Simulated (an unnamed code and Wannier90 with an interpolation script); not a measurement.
# What G₀W₀ does to the density of states of SiO₂

SiO₂, trigonal, space group P3₂21 (No. 154); a = 4.916 Å and c = 5.408 Å. LDA levels and G₀W₀ quasiparticle levels, both computed with the unnamed code and interpolated to a dense mesh through Wannier functions; each level is drawn as a Gaussian (σ = 0.21 eV), and only the bands next to the gap are shown, the empty ones as far up as the interpolation can be trusted.

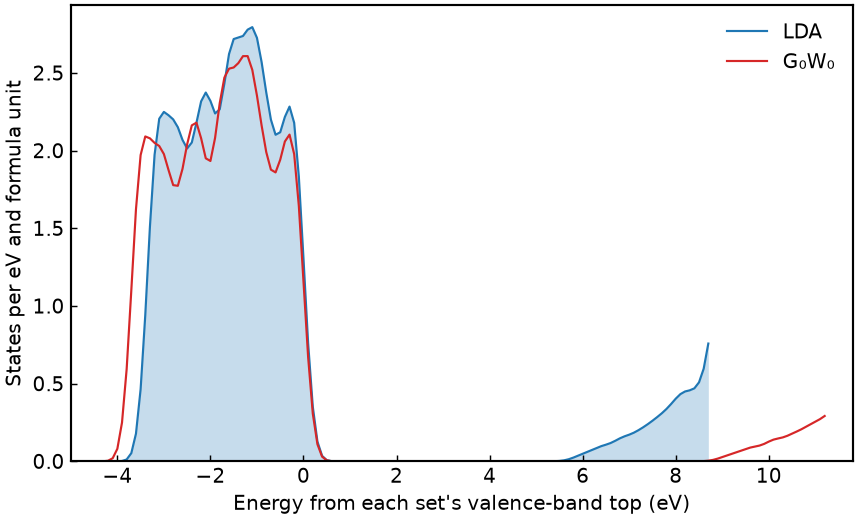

The quasiparticle correction widens the gap from 5.74 to 8.88 eV. The filled bands in the plot are 3.33 eV wide in LDA and 3.66 eV in G₀W₀. Basis and mesh are finite, so the G₀W₀ gap isn't fully converged. It also depends on the LDA levels that it starts from.

Measured cost of this study's runs, whether or not they are used above (LDA, SiO2, 9 atoms), on shared hosts:

| program | run | k-mesh | cutoff | empty bands | screening cutoff | frequencies | hardware | wall time |
| --- | --- | --- | --- | --- | --- | --- | --- | --- |
| unnamed code | G0W0 | 6×6×4 | 420 eV | 472 | 150 eV | contour deformation | 8 threads of Arm Neoverse V2 | 37 min |

Each time is that of one step. Some steps read the files of earlier runs, which need not all be listed here.
